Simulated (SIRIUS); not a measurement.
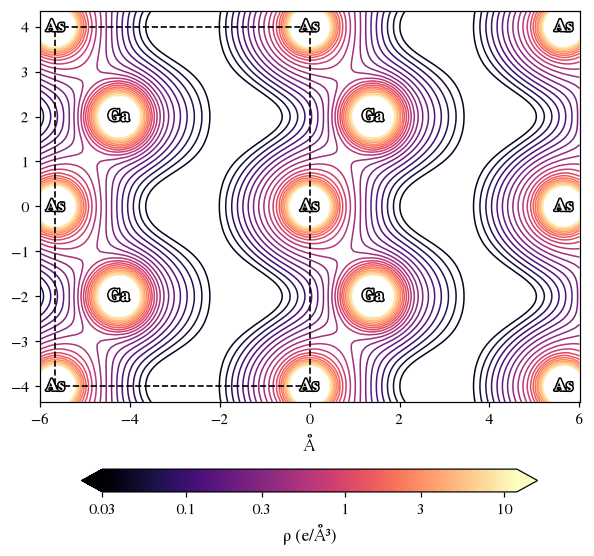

The picture shows: GaAs. Total electron density on the (110) plane of the conventional cell.

Space group F-43m.

The calculation used Kohn-Sham DFT of a periodic cell, PBEsol, all-electron FP-LAPW (SIRIUS).

Input

```
{
  "control": {
    "processing_unit": "cpu",
    "std_evp_solver_name": "lapack",
    "gen_evp_solver_name": "lapack",
    "verbosity": 2,
    "print_forces": true,
    "ortho_rf": true,
    "use_second_variation": true,
    "rmt_max": 3.0,
    "num_bands_to_print": 24,
    "save_wf": true
  },
  "parameters": {
    "electronic_structure_method": "full_potential_lapwlo",
    "xc_functionals": ["XC_GGA_X_PBE_SOL", "XC_GGA_C_PBE_SOL"],
    "core_relativity": "dirac",
    "valence_relativity": "iora",
    "num_fv_states": 29,
    "smearing": "fermi_dirac",
    "smearing_width": 0.0018374661,
    "pw_cutoff": 20,
    "gk_cutoff": 3.77,
    "lmax_apw": 10,
    "lmax_rho": 8,
    "lmax_pot": 8,
    "num_mag_dims": 0,
    "auto_rmt": 0,
    "ngridk": [8, 8, 8],
    "shiftk": [0, 0, 0],
    "num_dft_iter": 80,
    "energy_tol": 1e-07,
    "density_tol": 1e-05,
    "use_symmetry": true
  },
  "settings": {"tol_ne": 1e-10},
  "iterative_solver": {"type": "exact"},
  "mixer": {"type": "anderson", "beta": 0.5, "max_history": 8},
  "unit_cell": {
    "lattice_vectors": [[0.0, 5.3419722954, 5.3419722954], [5.3419722954, 0.0, 5.3419722954], [5.3419722954, 5.3419722954, 0.0]],
    "atom_types": ["As", "Ga"],
    "atom_files": {"As": "As.json", "Ga": "Ga.json"},
    "atoms": {"As": [[0.75, 0.75, 0.75]], "Ga": [[0.0, 0.0, 0.0]]}
  }
}
```

Launched as:

```sh
OMP_NUM_THREADS=1 sirius.scf --input=sirius_start.json --output=start.json
OMP_NUM_THREADS=1 sirius.scf --input=sirius.json --output=output.json --task=1
```

Below, planes, directions and counts refer to the conventional cell (a = 5.65 Å, b = 5.65 Å, c = 5.65 Å, α = 90.00°, β = 90.00°, γ = 90.00°).

Q: Interpret the plot.

A: Atoms in the plane: As and Ga.
Ga–As (2.45 Å): the density is about 0.49 e/Å³ at the midpoint.
Between the atoms the lowest density in this plane is 0.02 e/Å³.

Time and hardware: a run of the PBEsol single point behind this (2 atoms in its input) took 63 s of wall time on one thread of Arm Neoverse V1. The host was shared, so the time is rough.
